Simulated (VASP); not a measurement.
# Sn4Pd: structure and properties in VASP

How well does PBE + D3(BJ) reproduce what experiment finds for Sn4Pd? The cell is relaxed first, and properties follow on it. The steps: first try, relaxing cell and atoms (PBE + D3(BJ)), density, ELF and potential (PBE + D3(BJ)), bands along the symmetry lines (PBE + D3(BJ)), density of states (PBE + D3(BJ)), vibrations at Γ (PBE + D3(BJ)), core levels (PBE + D3(BJ)) and band structure (PBE + D3(BJ) + SOC). The start is a cell from a database of measured crystal structures.

Program: VASP 6.6.1. Level of theory: PBE with D3(BJ); plane waves and PAW (Sn_d, Pd), in the first sound run; inputs show where later runs differ. Results are calculated unless marked as measured.

Experimental background.

For PdSn4, orthorhombic Aea2 (crushed self-flux grown crystal), “Weak Antilocalization and topological edge states in PdSn4” (2023, arxiv:2303.14912) gives, by powder XRD, Rietveld refinement: lattice constant a (a in Aea2 setting) 6.393 ± 0.007 Å [Poor Rietveld fit (Rwp 21.6); space group differs from the reported Ccce, whose …]; lattice constant b (b in Aea2 setting) 6.434 ± 0.007 Å [Poor Rietveld fit (Rwp 21.6); space group differs from the reported Ccce, whose …]; lattice constant c (c in Aea2 setting (growth axis)) 11.449 ± 0.001 Å [Poor Rietveld fit (Rwp 21.6); space group differs from the reported Ccce, where the long …].

Report form: the programs' logs are mostly left out.

## Step 1: The starting structure

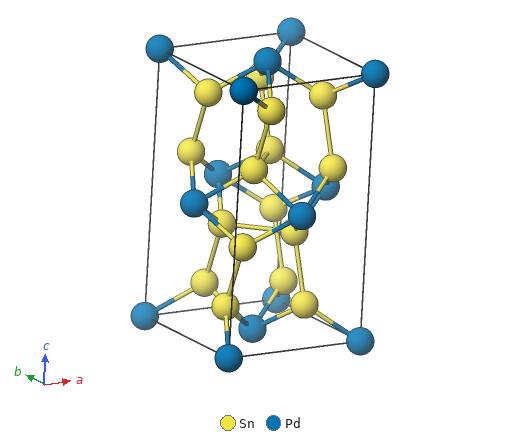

The cell as given, from a free direction (tin yellow, palladium blue). This picture shows the conventional cell, with its axes. Some periodic images of atoms are drawn too.

Coordinates:

```xyz
10
Lattice="6.3888 0.0000 0.0000 0.0000 3.2207 5.7231 0.0000 -3.2207 5.7231" Properties=species:S:1:pos:R:3 pbc="T T T"
Sn    1.0874   -1.1073    7.2237
Sn    5.3014    1.1073    7.2237
Sn    2.1070    2.1135    7.2237
Sn    4.2818   -2.1135    7.2237
Sn    2.1102   -2.1502    4.3221
Sn    4.2786    2.1502    4.3221
Sn    1.0842    1.0706    4.3221
Sn    5.3046   -1.0706    4.3221
Pd    0.0000    0.0000    0.0000
Pd    3.1944    0.0000    5.7231
```

## Step 2: First try

This run is made with a changed input; what comes of it follows.

Contents of INCAR:

```
SYSTEM = Sn4Pd
PREC = Accurate
ENCUT = 45
EDIFF = 1E-06
NELM = 70
ISMEAR = 1
SIGMA = 0.2
LREAL = .FALSE.
ALGO = Normal
GGA = PE
IVDW = 12
NBANDS = 81
LASPH = .TRUE.
LORBIT = 11
LWAVE = .FALSE.
LCHARG = .FALSE.
KPAR = 4
NCORE = 2
IBRION = 2
NSW = 30
ISIF = 3
EDIFFG = -0.01
```

Contents of POSCAR:

```
Sn4Pd
1.0
    6.3888000000      0.0000000000      0.0000000000
    0.0000000000      3.2207500000      5.7231000000
    0.0000000000     -3.2207500000      5.7231000000
Sn Pd
8 2
Direct
    0.1702000000      0.4592000000      0.8030000000
    0.8298000000      0.8030000000      0.4592000000
    0.3298000000      0.9592000000      0.3030000000
    0.6702000000      0.3030000000      0.9592000000
    0.3303000000      0.0438000000      0.7114000000
    0.6697000000      0.7114000000      0.0438000000
    0.1697000000      0.5438000000      0.2114000000
    0.8303000000      0.2114000000      0.5438000000
    0.0000000000      0.0000000000      0.0000000000
    0.5000000000      0.5000000000      0.5000000000
```

Contents of KPOINTS:

```
Automatic mesh
0
Gamma
3 4 4
0 0 0
```

Potentials, in the order of the species: Sn_d and Pd (PBE family, release 64).

On the command line:

```bash
> mpirun -np 8 vasp_std
```

It took 9.4 s on 8 MPI ranks of Intel Xeon 6975P-C (Granite Rapids), shared host.

The run ended with an error.

VASP's message: “Orbital orthonormalization failed in the inversion of matrix LAPACK: Routine ZPOTRF failed! kpoint: 1 spin: 1”. No number of this run is used.

The fault in the input: cutoff typed in rydberg (ENCUT = 45). ENCUT is in eV: 1 Ry is 13.6 eV.

## Step 3: Relaxing cell and atoms (PBE + D3(BJ))

The start need not lie at this functional's minimum. ISIF = 3 frees volume, shape and positions, and EDIFFG sets the threshold on forces and stress at which the search stops.

Edit INCAR of step 2 so:

```diff
@@ -2,5 +2,5 @@
 PREC = Accurate
-ENCUT = 45
+ENCUT = 400
 EDIFF = 1E-06
-NELM = 70
+NELM = 100
 ISMEAR = 1
@@ -19,3 +19,3 @@
 IBRION = 2
-NSW = 30
+NSW = 60
 ISIF = 3
```

POSCAR is that of step 2.

KPOINTS is that of step 2.

On the command line:

```bash
> mpirun -np 8 vasp_std
```

Elapsed: 2.1 min, on 8 MPI ranks; peak memory 2.2 GiB; 16 min of CPU time.

The k-mesh is coarse for a metal. Dispersion corrections of this kind ignore metallic screening and tend to overbind metals. The run keeps the 4 symmetry operations of its start, so it cannot find a distortion of lower symmetry.

The steps of the relaxation:

| step | energy less that of the first step (eV) | largest force (eV/Å) | pressure (GPa) | volume (Å³) |
| --- | --- | --- | --- | --- |
| 1 | 0.0000 | 0.2166 | 0.88 | 235.53 |
| 2 | -0.0199 | 0.1378 | -0.70 | 239.96 |
| 3 | -0.0207 | 0.1506 | -0.44 | 239.21 |
| 4 | -0.0296 | 0.0950 | -0.18 | 238.12 |
| 5 | -0.0312 | 0.0850 | 0.03 | 237.36 |
| 6 | -0.0337 | 0.0525 | 0.03 | 237.21 |
| 7 | -0.0343 | 0.0445 | 0.04 | 237.09 |
| 8 | -0.0350 | 0.0331 | -0.01 | 237.32 |
| 9 | -0.0354 | 0.0216 | -0.08 | 237.57 |
| 10 | -0.0355 | 0.0168 | -0.11 | 237.68 |
| 11 | -0.0358 | 0.0113 | 0.05 | 237.21 |
| 12 | -0.0358 | 0.0115 | 0.04 | 237.27 |
| 13 | -0.0359 | 0.0080 | 0.02 | 237.36 |

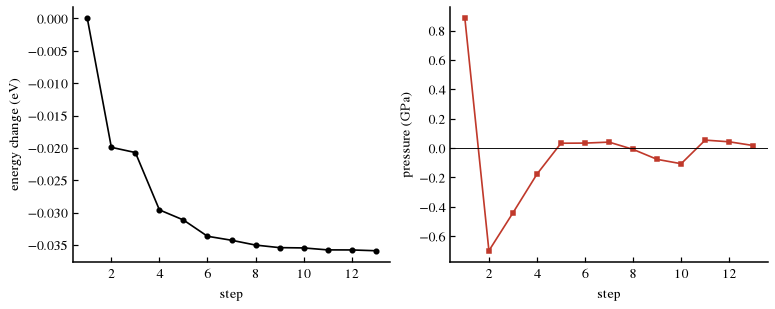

Energy and pressure along the relaxation.

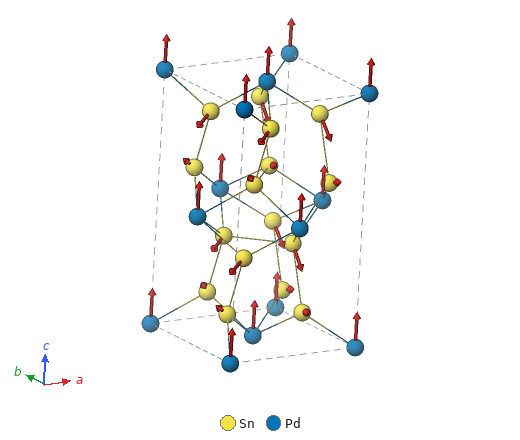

Displacements in the relaxation, exaggerated, measured against the changing cell; the longest in the cell stands for 0.04 Å. Some periodic images of atoms are drawn too.

| cell as run | before | after | change |
| --- | --- | --- | --- |
| a (Å) | 6.389 | 6.335 | -0.8 % |
| b (Å) | 6.567 | 6.630 | +1.0 % |
| c (Å) | 6.567 | 6.630 | +1.0 % |
| α (°) | 58.74 | 58.46 | -0.5 % |
| volume (Å³/atom) | 23.55 | 23.74 | +0.8 % |

The atoms that moved most (Å, as changes of fractional coordinates times the final cell):

| atom | dx | dy | dz | length |
| --- | --- | --- | --- | --- |
| Pd10 | 0.000 | 0.000 | 0.039 | 0.039 |
| Pd9 | 0.000 | 0.000 | 0.039 | 0.039 |
| Sn5 | 0.001 | 0.022 | -0.023 | 0.032 |
| Sn6 | -0.001 | -0.022 | -0.023 | 0.032 |
| Sn7 | -0.001 | 0.022 | -0.023 | 0.032 |
| Sn8 | 0.001 | -0.022 | -0.023 | 0.032 |
| Sn2 | 0.003 | -0.013 | 0.004 | 0.014 |
| Sn1 | -0.003 | 0.013 | 0.004 | 0.014 |

The relaxed structure:

```xyz
10
Lattice="6.3351 0.0000 0.0000 0.0000 3.2378 5.7858 0.0000 -3.2378 5.7858" Properties=species:S:1:pos:R:3 pbc="T T T"
Sn    1.0755   -1.1001    7.3070
Sn    5.2597    1.1001    7.3070
Sn    2.0921    2.1377    7.3070
Sn    4.2430   -2.1377    7.3070
Sn    2.0937   -2.1396    4.3461
Sn    4.2415    2.1396    4.3461
Sn    1.0739    1.0982    4.3461
Sn    5.2612   -1.0982    4.3461
Pd    0.0000    0.0000    0.0387
Pd    3.1676    0.0000    5.8246
```

Numbers from this step:

```
electrons                       : 132
bands                           : 81
irreducible k-points            : 14
symmetry operations             : 4
free energy (TOTEN)             : -47.91 eV
energy at zero smearing         : -47.91 eV
Fermi energy                    : 8.825 eV
pressure                        : 0.01755 GPa
metallic                        : yes
SCF cycles over all ionic steps : 107
```

It ends with a largest force of 0.008 eV/Å and a pressure of 0.02 GPa. The volume lies +0.8 % from that of the database's start.

## Step 4: Density, ELF and potential (PBE + D3(BJ))

A single point on the relaxed cell gives a clean self-consistent state, with density, ELF and potential written out.

Edit INCAR of step 3 so:

```diff
@@ -15,8 +15,6 @@
 LWAVE = .FALSE.
-LCHARG = .FALSE.
-KPAR = 4
+LCHARG = .TRUE.
 NCORE = 2
-IBRION = 2
-NSW = 60
-ISIF = 3
-EDIFFG = -0.01
+ISIF = 2
+LELF = .TRUE.
+LVHAR = .TRUE.
```

Contents of POSCAR:

```
Sn4Pd
1.0
    3.2378176200     -5.7858498800      0.0000000000
    3.2378176200      5.7858498800      0.0000000000
    0.0000000000      0.0000000000      6.3351411800
Sn Pd
8 2
Direct
    0.0417792750      0.2979906100      0.8302381140
    0.7020093900      0.9582207250      0.1697618860
    0.5417792750      0.7979906100      0.6697618860
    0.2020093900      0.4582207250      0.3302381140
    0.4582207250      0.2020093900      0.6697618860
    0.7979906100      0.5417792750      0.3302381140
    0.9582207250      0.7020093900      0.8302381140
    0.2979906100      0.0417792750      0.1697618860
    0.5000000000      0.5000000000      0.0000000000
    0.0000000000      0.0000000000      0.5000000000
```

Contents of KPOINTS:

```
Automatic mesh
0
Gamma
4 4 3
0 0 0
```

The cell reached was symmetrised within 0.01 Å before this step, which raises the operations from 4 to 8, which the run then keeps.

On the command line:

```bash
> mpirun -np 8 vasp_std
```

Run time: 16 s. Hardware: 8 MPI ranks; peak memory 1.3 GiB; 2 min of CPU time.

Numbers from this step:

| Item | Value |
| --- | --- |
| SCF cycles | 14 |
| bands | 84 |
| symmetry operations | 8 |
| energy at zero smearing | -47.92 eV |
| Fermi energy | 8.824 eV |
| pressure | -0.001611 GPa |

Valence electrons inside each PAW sphere by angular momentum. Sphere charges, by row:

| atom | s (e) | p (e) | d (e) | tot (e) |
| --- | --- | --- | --- | --- |
| Sn1 | 1.235 | 1.001 | 9.992 | 12.23 |
| Sn2 | 1.235 | 1.001 | 9.992 | 12.23 |
| Sn3 | 1.235 | 1.001 | 9.992 | 12.23 |
| Sn4 | 1.235 | 1.001 | 9.992 | 12.23 |
| Sn5 | 1.235 | 1.001 | 9.992 | 12.23 |
| Sn6 | 1.235 | 1.001 | 9.992 | 12.23 |
| Sn7 | 1.235 | 1.001 | 9.992 | 12.23 |
| Sn8 | 1.235 | 1.001 | 9.992 | 12.23 |
| Pd9 | 0.489 | 0.52 | 8.568 | 9.577 |
| Pd10 | 0.489 | 0.52 | 8.568 | 9.577 |

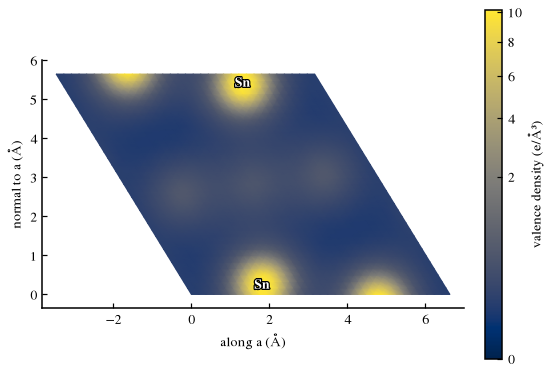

Valence density in the ab plane of the cell as run, not the conventional one, at fractional z = 0.170, with atoms of Sn within 0.2 Å of it. It is the smooth field of the valence electrons, not physical close to the nuclei. The colour scale is stretched toward low values.

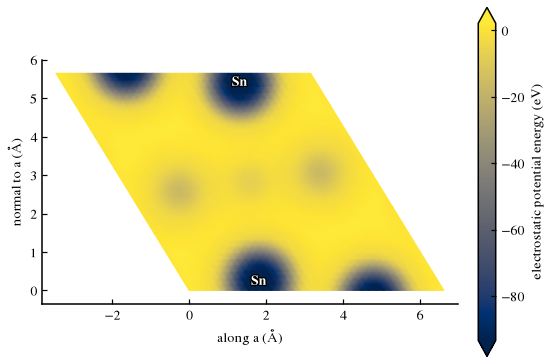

Electrostatic potential energy in the ab plane of the cell as run, not the conventional one, at fractional z = 0.170, with atoms of Sn within 0.2 Å of it. With pseudopotentials it is smooth inside the atoms' cores, unlike the true potential.

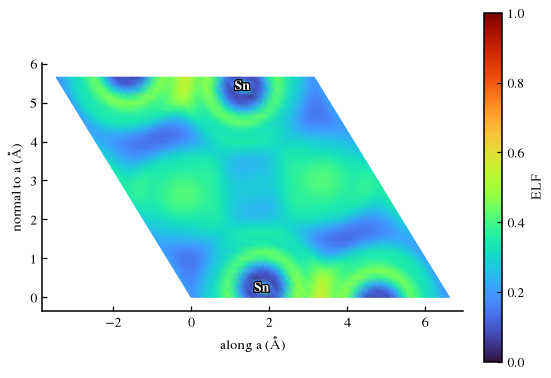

ELF in the ab plane of the cell as run, not the conventional one, at fractional z = 0.170, with atoms of Sn within 0.2 Å of it. It is the smooth field of the valence electrons, not physical close to the nuclei.

The pressure is 0.00 GPa and the largest force 0.017 eV/Å.

## Step 5: Bands along the symmetry lines (PBE + D3(BJ))

The mesh alone shows little of the dispersion and can miss band extrema, so KPOINTS_OPT adds a path through the symmetry points after the self-consistent cycle.

Contents of INCAR:

```
SYSTEM = Sn4Pd
PREC = Accurate
ENCUT = 400
EDIFF = 1E-06
NELM = 100
ISMEAR = 1
SIGMA = 0.2
LREAL = .FALSE.
ALGO = Normal
GGA = PE
IVDW = 12
NBANDS = 95
LASPH = .TRUE.
LORBIT = 11
LWAVE = .FALSE.
LCHARG = .FALSE.
KPAR = 4
NCORE = 2
```

POSCAR is that of step 4.

KPOINTS is that of step 4.

Contents of KPOINTS_OPT:

```
Line mode
12
Line-mode
Reciprocal
  0.00000000   0.00000000   0.00000000 GAMMA
  0.32829075   0.32829075   0.00000000 X

  0.32829075   0.32829075   0.00000000 X
  0.00000000   0.50000000   0.00000000 S

  0.00000000   0.50000000   0.00000000 S
  0.00000000   0.50000000   0.50000000 R

  0.00000000   0.50000000   0.50000000 R
  0.32829075   0.32829075   0.50000000 A

  0.32829075   0.32829075   0.50000000 A
  0.00000000   0.00000000   0.50000000 Z

  0.00000000   0.00000000   0.50000000 Z
  0.00000000   0.00000000   0.00000000 GAMMA

  0.00000000   0.00000000   0.00000000 GAMMA
 -0.50000000   0.50000000   0.00000000 Y

 -0.50000000   0.50000000   0.00000000 Y
 -0.32829075   0.67170925   0.00000000 X1

 -0.32829075   0.67170925   0.00000000 X1
 -0.32829075   0.67170925   0.50000000 A1

 -0.32829075   0.67170925   0.50000000 A1
 -0.50000000   0.50000000   0.50000000 T

 -0.50000000   0.50000000   0.50000000 T
 -0.50000000   0.50000000   0.00000000 Y

  0.00000000   0.00000000   0.50000000 Z
 -0.50000000   0.50000000   0.50000000 T
```

On the command line:

```bash
> mpirun -np 8 vasp_std
```

Run time: 2 min. Hardware: 8 MPI ranks; peak memory 2.8 GiB; 16 min of CPU time.

Spin-orbit coupling is off here; with elements this heavy it splits and shifts levels by tenths of an eV or more.

This step gave:

- bands: 95
- pressure: -7.34e-4 GPa

Electronic bands along the path, in eV, zero at the Fermi level; # counts the bands kept:

| point | #23 | #24 | #25 | #26 | #27 | #28 | #29 | #30 |
| --- | --- | --- | --- | --- | --- | --- | --- | --- |
| Γ | -2.06 | -1.85 | -0.87 | -0.45 | -0.22 | -0.14 | -0.06 | 0.27 |
| X | -0.85 | -0.59 | -0.45 | 0.22 | 0.30 | 0.97 | 0.99 | 1.10 |
| S | -1.57 | -1.57 | -0.98 | -0.98 | 1.03 | 1.03 | 1.48 | 1.48 |
| R | -0.92 | -0.92 | -0.35 | -0.35 | 0.32 | 0.32 | 1.15 | 1.15 |
| A | -0.51 | -0.51 | 0.00 | 0.00 | 0.67 | 0.67 | 1.30 | 1.30 |
| Z | -2.49 | -2.49 | -0.93 | -0.93 | 2.60 | 2.60 | 2.81 | 2.81 |
| Γ | -2.06 | -1.85 | -0.87 | -0.45 | -0.22 | -0.14 | -0.06 | 0.27 |
| Y | -1.87 | -1.33 | -1.01 | -0.31 | -0.14 | 0.98 | 1.35 | 1.81 |
| X1 | -0.85 | -0.59 | -0.45 | 0.22 | 0.30 | 0.97 | 0.99 | 1.10 |
| A1 | -0.51 | -0.51 | 0.00 | 0.00 | 0.67 | 0.67 | 1.30 | 1.30 |
| T | -0.86 | -0.86 | -0.05 | -0.05 | 0.44 | 0.44 | 1.00 | 1.00 |
| Y | -1.87 | -1.33 | -1.01 | -0.31 | -0.14 | 0.98 | 1.35 | 1.81 |
| jump to Z | -2.49 | -2.49 | -0.93 | -0.93 | 2.60 | 2.60 | 2.81 | 2.81 |
| T | -0.86 | -0.86 | -0.05 | -0.05 | 0.44 | 0.44 | 1.00 | 1.00 |

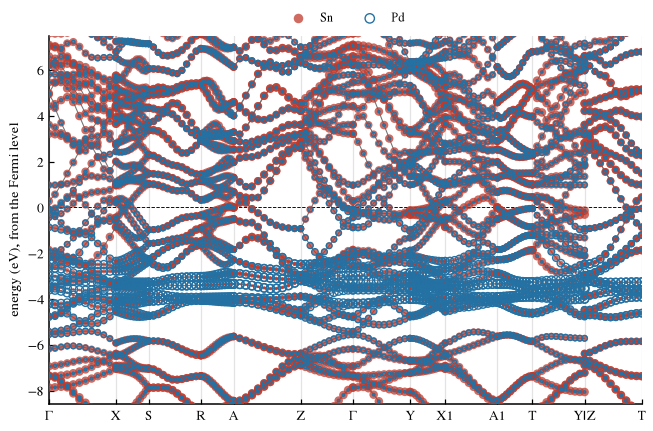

Electronic bands along the path; dots are coloured as in the legend, and their area grows with the weight.

There is no gap at this level.

## Step 6: Density of states (PBE + D3(BJ))

Here the states are counted by energy and projected on the atoms. The mesh is finer than in the run before.

Edit INCAR of step 5 so:

```diff
@@ -5,3 +5,3 @@
 NELM = 100
-ISMEAR = 1
+ISMEAR = -5
 SIGMA = 0.2
@@ -16,3 +16,3 @@
 LCHARG = .FALSE.
-KPAR = 4
-NCORE = 2
+KPAR = 8
+NEDOS = 2001
```

POSCAR is that of step 5.

Contents of KPOINTS:

```
Automatic mesh
0
Gamma
5 5 5
0 0 0
```

On the command line:

```bash
> mpirun -np 8 vasp_std
```

Wall time 41 s (8 MPI ranks); peak memory 3.9 GiB.

With tetrahedra the forces and stress of a metal are not exact derivatives of the energy.

This step gave:

```yaml
scf_cycles: 16
irreducible_k_points: 27
free_energy_toten: -47.73 eV
fermi_energy: 8.770 eV
pressure: -0.08586 GPa
dos_at_the_fermi_level: 3.078 states/eV/cell
```

The density of states has structure finer than the step of the table below, so its rows give means over 1 eV, whole bins alone (the curve runs from -12.0 to 2.95 eV). Peaks (eV: height): total -3.9: 28.5, -3.5: 20.3, -3.2: 15.1, -2.4: 8.46; Pd d -3.9: 19.1, -3.5: 14.6, -3.2: 9.45; Sn p -3.9: 3.36, -0.2: 2.69, 1.6: 2.78, 2.5: 2.16; Sn s -9.2: 2.20, -7.5: 2.86, -6.2: 3.04, -5.7: 2.31; Pd p -2.0: 0.294, -1.4: 0.301, -0.9: 0.295, -0.4: 0.384.

States under -12.0 eV and over 2.9 eV are left out. Density of states against energy, zero at the Fermi level; means over each step; values in states/eV/cell:

| energy (eV) | total | Pd d | Sn p | Sn s | Pd p | Pd s |
| --- | --- | --- | --- | --- | --- | --- |
| -11 | 0.426 | 4.3e-4 | 0.00631 | 0.218 | 0.00181 | 0.0243 |
| -10 | 1.66 | 0.00476 | 0.0575 | 0.829 | 0.0174 | 0.0823 |
| -9 | 2.45 | 0.0247 | 0.128 | 1.24 | 0.0484 | 0.0564 |
| -8 | 3.51 | 0.130 | 0.204 | 1.80 | 0.0638 | 0.0702 |
| -7 | 3.84 | 0.319 | 0.229 | 1.96 | 0.0641 | 0.0677 |
| -6 | 4.04 | 0.681 | 0.238 | 1.96 | 0.0738 | 0.0280 |
| -5 | 1.64 | 0.563 | 0.378 | 0.0784 | 0.0106 | 0.0527 |
| -4 | 11.1 | 6.77 | 1.51 | 0.220 | 0.0752 | 0.144 |
| -3 | 9.77 | 6.00 | 1.14 | 0.478 | 0.0913 | 0.246 |
| -2 | 6.57 | 1.79 | 1.75 | 0.467 | 0.245 | 0.111 |
| -1 | 4.39 | 0.550 | 1.46 | 0.363 | 0.231 | 0.0543 |
| 0 | 4.43 | 0.479 | 1.50 | 0.455 | 0.198 | 0.0489 |
| 1 | 4.35 | 0.458 | 1.45 | 0.501 | 0.133 | 0.0478 |
| 2 | 5.31 | 0.480 | 1.89 | 0.439 | 0.111 | 0.0778 |

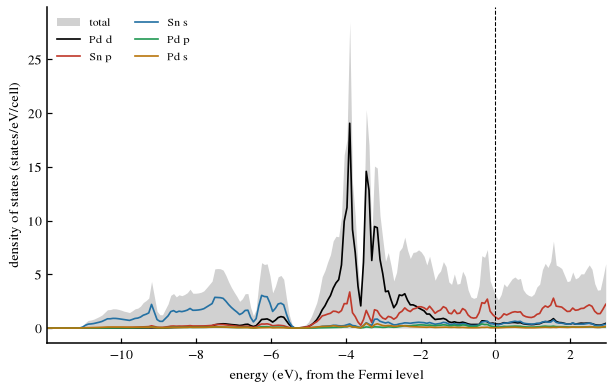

Density of states against energy.

The finer mesh and the other smearing move the Fermi level by -0.05 eV from the 4×4×3 run, one measure of the sampling error in the zero of the bands above. Of the states within 0.3 eV of the Fermi level, the largest shares in the PAW spheres are Sn p 34 %, Pd d 11 % and Sn s 10 %. The rest lies in smaller channels or between the spheres.

## Step 7: Vibrations at Γ (PBE + D3(BJ))

Zone-centre modes test whether the atoms sit at a minimum within this cell. IBRION = 6 takes the force constants from differences of forces between displaced cells, so the forces must be tight.

Contents of INCAR:

```
SYSTEM = Sn4Pd
PREC = Accurate
ENCUT = 400
EDIFF = 1E-08
NELM = 100
ISMEAR = 1
SIGMA = 0.2
LREAL = .FALSE.
ALGO = Normal
GGA = PE
IVDW = 12
NBANDS = 81
LASPH = .TRUE.
LORBIT = 11
LWAVE = .FALSE.
LCHARG = .FALSE.
KPAR = 8
IBRION = 6
NFREE = 2
POTIM = 0.015
ISIF = 2
NSW = 1
```

POSCAR is that of step 6.

Contents of KPOINTS:

```
Automatic mesh
0
Gamma
6 6 5
0 0 0
```

On the command line:

```bash
> mpirun -np 8 vasp_std
```

Wall time 13 min (8 MPI ranks); peak memory 12 GiB.

The last energy, forces, stress and levels in OUTCAR belong to the last displaced cell, not to the cell of POSCAR.

This step gave:

```
bands                     : 81
irreducible k-points      : 39
pressure of the cell      : -0.05491 GPa
largest force of the cell : 0.05345 eV/Å
```

Modes at Γ, with each element's share of the kinetic energy:

| mode | frequency (cm⁻¹) | symmetry | Sn % | Pd % |
| --- | --- | --- | --- | --- |
| 1 | -0.1 | acoustic | 82 | 18 |
| 2 | -0.1 | acoustic | 82 | 18 |
| 3 | -0.1 | acoustic | 82 | 18 |
| 4 | 40.3 | Bg | 100 | 0 |
| 5 | 58.3 | Bu | 97 | 3 |
| 6 | 61.3 | Bg | 97 | 3 |
| 7 | 68.6 | Bg | 53 | 47 |
| 8 | 74.7 | Bg | 98 | 2 |
| 9 | 78.5 | Bu | 85 | 15 |
| 10 | 79.8 | Bu | 89 | 11 |
| 11 | 80.9 | Bu | 80 | 20 |
| 12 | 82.5 | Ag | 100 | 0 |
| 13 | 82.6 | Bg | 76 | 24 |
| 14 | 82.8 | Bu | 100 | 0 |
| 15 | 95.9 | Bg | 91 | 9 |
| 16 | 96.4 | Bg | 75 | 25 |
| 17 | 99.9 | Ag | 100 | 0 |
| 18 | 101.9 | Au | 100 | 0 |
| 19 | 117.5 | Bg | 77 | 23 |
| 20 | 120.6 | Bu | 81 | 19 |
| 21 | 136.5 | Bg | 100 | 0 |
| 22 | 137.0 | Bu | 33 | 67 |
| 23 | 142.0 | Au | 100 | 0 |
| 24 | 142.9 | Ag | 100 | 0 |
| 25 | 144.3 | Au | 100 | 0 |
| 26 | 151.0 | Bg | 34 | 66 |
| 27 | 153.3 | Bg | 50 | 50 |
| 28 | 156.8 | Bu | 41 | 59 |
| 29 | 163.5 | Bu | 48 | 52 |
| 30 | 166.2 | Bg | 51 | 49 |

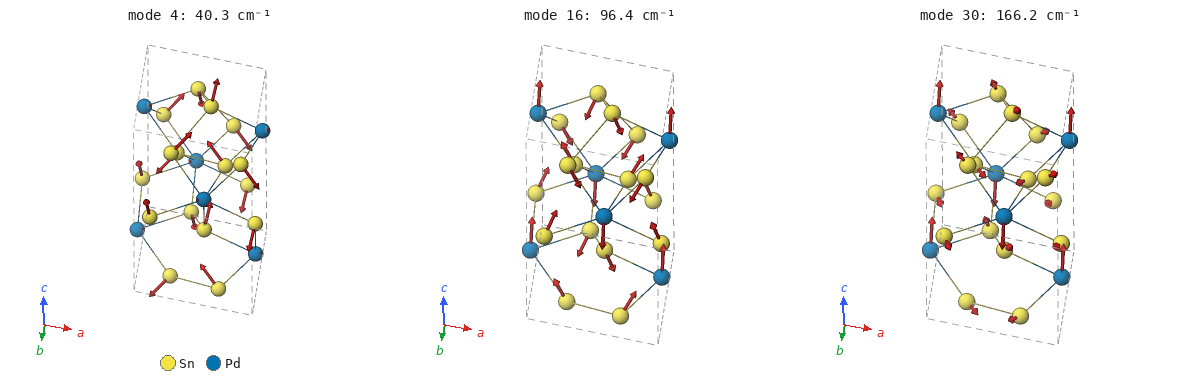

Displacement patterns of modes 4, 16 and 30 at Γ; arrows are exaggerated. Some periodic images of atoms are drawn too.

The three acoustic modes lie within 0.1 cm⁻¹ of zero, and all others are real. By the characters of their eigenvectors the optical modes sort into (cm⁻¹) Raman active: Bg 40, Bg 61, Bg 69, Bg 75, Ag 82, Bg 83, Bg 96, Ag 100, Bg 117, Bg 136 and more; infrared active: Bu 58, Bu 78, Bu 80, Bu 81, Bu 83, Bu 121, Bu 137, Bu 157, Bu 163; silent: Au 102, Au 142, Au 144. B labels carry no number here, since it depends on the setting of the axes. With a centre of inversion no mode is active in both.

(Continued in part 2 of 2.)

[Lines on the potential files, build, host, timing and source positions are cut from VASP's logs without a mark.]

[Logs are printed without paths, hosts, clocks, repeated set-up lines and the standing remarks that a program may print on its own settings, such as how far it seeks lower states.]

[Hosts, paths, dates, database ids (printed as entryN), source tags and the programs' standing remarks are cut or masked in the printed files.]

[A measured line is paired with the nearest computed mode of its activity, which favours agreement.]

[In band tables of VASP the shares of atoms and orbitals are scaled to a sum of 1 inside the atoms' spheres.]
